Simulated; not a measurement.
# CH5BFN: one molecule under many settings

Aim: run CH5BFN under a spread of inputs, and see what each costs and gives.

The runs use an electronic-structure code, Gaussian basis; the settings change from run to run.

**1. The geometry**

The geometry comes from an earlier relaxation with PBE0-D4 in a triple-zeta def2 set; it is a stationary point, not always the lowest conformer.

SMILES `CB(N)F`, 9 atoms, charge 0, spin multiplicity 1.

Atoms are counted from 1 here; the program's logs count them from 0.

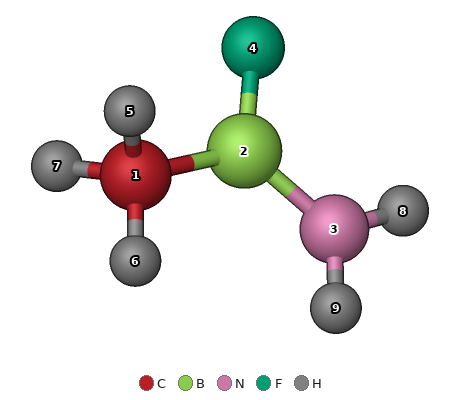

The geometry (carbon red, boron green, nitrogen pink, fluorine teal, hydrogen grey); atoms are numbered from 1 in the order of the file.

**2. RPBE/def2-TZVPP**

The input, in.yaml:

```yaml
crystal:
  periodic: [false, false, false]
  atoms:
    - {symbol: C, position_ang: [-0.428412, 0.964700, -0.538980]}
    - {symbol: B, position_ang: [0.098211, -0.482266, -0.251414]}
    - {symbol: N, position_ang: [0.546175, -0.928062, 0.993805]}
    - {symbol: F, position_ang: [0.128524, -1.370898, -1.263783]}
    - {symbol: H, position_ang: [0.176615, 1.438372, -1.318136]}
    - {symbol: H, position_ang: [-0.424046, 1.616293, 0.336622]}
    - {symbol: H, position_ang: [-1.450389, 0.924323, -0.927963]}
    - {symbol: H, position_ang: [0.878707, -1.865227, 1.143736]}
    - {symbol: H, position_ang: [0.563114, -0.343534, 1.809012]}
basis:
  gaussian: {orbitals: def2-TZVPP}
hamiltonian: {xc: {name: RPBE}}
output: {forces: true}
```

On the command line:

```bash
$ dft run in.yaml --threads 2 --pin off --events-out ev --progress --plain --max-ram 22528MiB --backend cpu
```

What it wrote, cut to the lines that bear on the results:

```text
Functional definition: RPBE
  name "RPBE"
  cite "Hammer, Hansen & Nørskov, Phys. Rev. B 59, 7413 (1999) doi:10.1103/PhysRevB.59.7413"
  cite "Perdew, Burke & Ernzerhof, Phys. Rev. Lett. 77, 3865 (1996) doi:10.1103/PhysRevLett.77.3865"
[...]
955 factors; their error is unknown
[...]
mean field -6007.33130873 eV, -220.7653536804 hartree, gradient 2.5e-5 eV, S^2 0.000000; 0 other end points of the search recorded, 0 dependent functions left out
[...]
reference -6007.33134954 eV, -220.7653551803 hartree; 16, 16 occupied and 178, 178 virtual orbitals, 955 factors
Total energy: -6007.33134954 eV, -220.7653551803 hartree
Atom 0 at    -0.428412     0.964700    -0.538980 Å, force    -0.031537     0.111107     0.014629 eV/Å
Atom 1 at     0.098211    -0.482266    -0.251414 Å, force    -0.098022     0.371738     0.077621 eV/Å
Atom 2 at     0.546175    -0.928062     0.993805 Å, force     0.087904    -0.067053     0.272412 eV/Å
Atom 3 at     0.128524    -1.370898    -1.263783 Å, force     0.016085    -0.595636    -0.696399 eV/Å
Atom 4 at     0.176615     1.438372    -1.318136 Å, force     0.127435     0.134569    -0.182085 eV/Å
Atom 5 at    -0.424046     1.616293     0.336622 Å, force    -0.011397     0.180107     0.188296 eV/Å
Atom 6 at    -1.450389     0.924323    -0.927963 Å, force    -0.241905     0.017807    -0.092975 eV/Å
Atom 7 at     0.878707    -1.865227     1.143736 Å, force     0.129719    -0.336709     0.094570 eV/Å
Atom 8 at     0.563114    -0.343534     1.809012 Å, force     0.021718     0.184070     0.323931 eV/Å
Dipole moment:     0.078365     0.086301     0.426890 e Å
```

It took 2.8 s on 2 threads of AMD EPYC 7R13, shared host.

Largest force 0.917 eV/Å, dipole 2.13 D.

**3. BLYP/def2-TZVPD**

Set apart from the defaults: atoms shaken by 0.08 Å, finite nuclei, D4 dispersion.

The input, in.yaml:

```yaml
crystal:
  periodic: [false, false, false]
  atoms:
    - {symbol: C, position_ang: [-0.456332, 1.100870, -0.611025]}
    - {symbol: B, position_ang: [0.177812, -0.518170, -0.238910]}
    - {symbol: N, position_ang: [0.599785, -0.954798, 1.048897]}
    - {symbol: F, position_ang: [0.109459, -1.432731, -1.327656]}
    - {symbol: H, position_ang: [0.159070, 1.509871, -1.442430]}
    - {symbol: H, position_ang: [-0.562814, 1.627557, 0.184036]}
    - {symbol: H, position_ang: [-1.502967, 0.924887, -1.100792]}
    - {symbol: H, position_ang: [0.870125, -1.914041, 1.213636]}
    - {symbol: H, position_ang: [0.702349, -0.377496, 1.842009]}
basis:
  gaussian: {orbitals: def2-TZVPD, nuclear_model: gaussian}
hamiltonian: {xc: {name: BLYP}, dispersion: d4}
output: {forces: true}
```

The command is unchanged.

What it wrote, cut to the lines that bear on the results:

```text
Functional definition: BLYP
  name "BLYP"
  cite "Becke, Phys. Rev. A 38, 3098 (1988) doi:10.1103/PhysRevA.38.3098"
  cite "Lee, Yang & Parr, Phys. Rev. B 37, 785 (1988) doi:10.1103/PhysRevB.37.785"
[...]
970 factors; their error is unknown
[...]
mean field -6004.95171197 eV, -220.6779051125 hartree, gradient 2.4e-5 eV, S^2 0.000000; 0 other end points of the search recorded, 0 dependent functions left out
[...]
reference -6004.95207435 eV, -220.6779184298 hartree; 16, 16 occupied and 180, 180 virtual orbitals, 970 factors
Total energy: -6005.21263349 eV, -220.6874938013 hartree
Atom 0 at    -0.456332     1.100870    -0.611025 Å, force     0.236319    -6.581584    -5.903977 eV/Å
Atom 1 at     0.177812    -0.518170    -0.238910 Å, force    -1.308426     1.213334    -1.254434 eV/Å
Atom 2 at     0.599785    -0.954798     1.048897 Å, force    -0.312551    -0.529367    -2.045619 eV/Å
Atom 3 at     0.109459    -1.432731    -1.327656 Å, force     0.336932     1.056295     1.740833 eV/Å
Atom 4 at     0.159070     1.509871    -1.442430 Å, force    -0.150523     0.176457     0.678383 eV/Å
Atom 5 at    -0.562814     1.627557     0.184036 Å, force    -0.431028     3.882533     5.082157 eV/Å
Atom 6 at    -1.502967     0.924887    -1.100792 Å, force     1.495275     0.171830     0.823671 eV/Å
Atom 7 at     0.870125    -1.914041     1.213636 Å, force     0.110209    -0.254071     0.004056 eV/Å
Atom 8 at     0.702349    -0.377496     1.842009 Å, force     0.023793     0.864573     0.874930 eV/Å
Dipole moment:     0.135783     0.063663     0.518008 e Å
```

It took 3.4 s on 2 threads of AMD EPYC 7R13, shared host.

Largest force 8.845 eV/Å, dipole 2.59 D.

**4. wB97X-V/aug-cc-pVDZ**

Options: multiplicity 3, relativity set to scalar.

The input, in.yaml:

```yaml
crystal:
  periodic: [false, false, false]
  atoms:
    - {symbol: C, position_ang: [-0.428412, 0.964700, -0.538980]}
    - {symbol: B, position_ang: [0.098211, -0.482266, -0.251414]}
    - {symbol: N, position_ang: [0.546175, -0.928062, 0.993805]}
    - {symbol: F, position_ang: [0.128524, -1.370898, -1.263783]}
    - {symbol: H, position_ang: [0.176615, 1.438372, -1.318136]}
    - {symbol: H, position_ang: [-0.424046, 1.616293, 0.336622]}
    - {symbol: H, position_ang: [-1.450389, 0.924323, -0.927963]}
    - {symbol: H, position_ang: [0.878707, -1.865227, 1.143736]}
    - {symbol: H, position_ang: [0.563114, -0.343534, 1.809012]}
basis:
  gaussian: {orbitals: aug-cc-pVDZ}
magnetization: {spin_polarized: true, initial_magnetization: 2}
hamiltonian: {xc: {name: wB97X-V}, pseudopotentials: {relativity: scalar}}
```

Launched as before.

What it wrote, cut to the lines that bear on the results:

```text
Functional definition: wB97X-V
  name "wB97X-V"
  cite "Mardirossian & Head-Gordon, Phys. Chem. Chem. Phys. 16, 9904 (2014) doi:10.1039/C3CP54374A"
  cite "Becke, J. Chem. Phys. 107, 8554 (1997) doi:10.1063/1.475007"
  cite "Vydrov & Van Voorhis, J. Chem. Phys. 133, 244103 (2010) doi:10.1063/1.3521275"
[...]
      + integral(e_c_pw_opposite_spin*poly(b97_u_opposite, cos0, cos1)) + vv10(b, c)
1173 factors; their error is unknown
547 factors; integrals over basis functions are off by at most 8.0e-6 eV
[...]
mean field -6000.37680655 eV, -220.5097804393 hartree, gradient 2.8e-5 eV, S^2 2.002881; 4 other end points of the search recorded, 0 dependent functions left out
reference -6000.37681053 eV, -220.5097805856 hartree; 17, 15 occupied and 120, 122 virtual orbitals, 1173 factors
Total energy: -6000.37681053 eV, -220.5097805856 hartree
Relativity: scalar
```

Wall time 34 s (2 threads of AMD EPYC 7R13, shared host); peak memory 0.72 GiB.

⟨S²⟩ 2.003.

**5. RPBE/ANO-RCC-VTZP**

Options: relativity set to none.

Changes to in.yaml since step 4:

```diff
@@ -13,4 +13,3 @@
 basis:
-  gaussian: {orbitals: aug-cc-pVDZ}
-magnetization: {spin_polarized: true, initial_magnetization: 2}
-hamiltonian: {xc: {name: wB97X-V}, pseudopotentials: {relativity: scalar}}
+  gaussian: {orbitals: ANO-RCC-VTZP}
+hamiltonian: {xc: {name: RPBE}, pseudopotentials: {relativity: none}}
```

Same command.

What it wrote, cut to the lines that bear on the results:

```text
Functional definition: RPBE
  name "RPBE"
  cite "Hammer, Hansen & Nørskov, Phys. Rev. B 59, 7413 (1999) doi:10.1103/PhysRevB.59.7413"
  cite "Perdew, Burke & Ernzerhof, Phys. Rev. Lett. 77, 3865 (1996) doi:10.1103/PhysRevLett.77.3865"
[...]
1228 factors; their error is unknown
[...]
mean field -6007.21480005 eV, -220.7610720655 hartree, gradient 8.5e-5 eV, S^2 0.000000; 0 other end points of the search recorded, 0 dependent functions left out
reference -6007.21485890 eV, -220.7610742280 hartree; 16, 16 occupied and 174, 174 virtual orbitals, 1228 factors
WARN: the results are in doubt because the basis set is contracted for relativity, which is off
Total energy: -6007.21485890 eV, -220.7610742280 hartree
In doubt: the basis set is contracted for relativity, which is off
```

Wall time 2.9 s (2 threads of AMD EPYC 7R13, shared host).

**6. HSE06/cc-pVTZ**

This run has charge +1, multiplicity 2.

Changes to in.yaml since step 5:

```diff
@@ -13,3 +13,6 @@
 basis:
-  gaussian: {orbitals: ANO-RCC-VTZP}
-hamiltonian: {xc: {name: RPBE}, pseudopotentials: {relativity: none}}
+  gaussian: {orbitals: cc-pVTZ}
+total_charge: 1
+magnetization: {spin_polarized: true, initial_magnetization: 1}
+hamiltonian: {xc: {name: HSE06}}
+output: {forces: true}
```

The command is unchanged.

What it wrote:

```text
Functional definition: HSE06
  name "HSE06"
  cite "Heyd, Scuseria & Ernzerhof, J. Chem. Phys. 118, 8207 (2003) doi:10.1063/1.1564060"
  cite "Krukau, Vydrov, Izmaylov & Scuseria, J. Chem. Phys. 125, 224106 (2006) doi:10.1063/1.2404663"
  cite "Heyd & Scuseria, J. Chem. Phys. 120, 7274 (2004) doi:10.1063/1.1668634"
  cite "Ernzerhof & Perdew, J. Chem. Phys. 109, 3313 (1998) doi:10.1063/1.476928"
  cite "Perdew, Burke & Ernzerhof, Phys. Rev. Lett. 77, 3865 (1996) doi:10.1103/PhysRevLett.77.3865"
  parent pbe
  parameter a = 0.25
  parameter omega = 0.11/bohr
  # The whole range is PBE's own exchange, as in plane waves. The composition of these papers is wPBEh.
  exchange = pbe_x - a*pbe_x_sr(omega) + a*exact_x_sr(omega)
  correlation = pbe_c
1009 factors; their error is unknown
95 factors; integrals over basis functions are off by at most 5.3e-7 eV
mean field evaluation 1: about -5977.0768 eV, gradient 5.9e1 eV
mean field evaluation 2: about -5961.2976 eV, gradient 8.5e1 eV
mean field evaluation 4: about -5989.5134 eV, gradient 5.1e0 eV
mean field evaluation 8: about -5989.6481 eV, gradient 1.8e-1 eV
mean field evaluation 16: about -5989.6406 eV, gradient 4.3e-4 eV
mean field evaluation 32: about -5988.6214 eV, gradient 7.5e-1 eV
mean field -5989.64061454 eV, -220.1152326600 hartree, gradient 1.1e-5 eV, S^2 0.754916; 3 other end points of the search recorded, 0 dependent functions left out
the calculation of the forces begins
reference -5989.64064801 eV, -220.1152338901 hartree; 16, 15 occupied and 174, 175 virtual orbitals, 1009 factors
Total energy: -5989.64064801 eV, -220.1152338901 hartree
Atom 0 at    -0.428412     0.964700    -0.538980 Å, force     0.496080    -0.726853     1.131564 eV/Å
Atom 1 at     0.098211    -0.482266    -0.251414 Å, force    -2.055402     1.802343    -6.032928 eV/Å
Atom 2 at     0.546175    -0.928062     0.993805 Å, force     1.057600    -1.325186     2.589477 eV/Å
Atom 3 at     0.128524    -1.370898    -1.263783 Å, force     0.267632     0.586347     1.834264 eV/Å
Atom 4 at     0.176615     1.438372    -1.318136 Å, force     0.013967    -0.012927    -0.212269 eV/Å
Atom 5 at    -0.424046     1.616293     0.336622 Å, force    -0.036006     0.082927    -0.051022 eV/Å
Atom 6 at    -1.450389     0.924323    -0.927963 Å, force    -0.086070    -0.047503    -0.187979 eV/Å
Atom 7 at     0.878707    -1.865227     1.143736 Å, force     0.327787    -0.892905     0.189703 eV/Å
Atom 8 at     0.563114    -0.343534     1.809012 Å, force     0.014411     0.533757     0.739190 eV/Å
Dipole moment:     0.299969    -0.064270     1.131615 e Å
```

Wall time 8.6 s (2 threads of AMD EPYC 7R13, shared host); peak memory 0.51 GiB.

Largest force 6.623 eV/Å, ⟨S²⟩ 0.755.

[end of part 1 of 2]
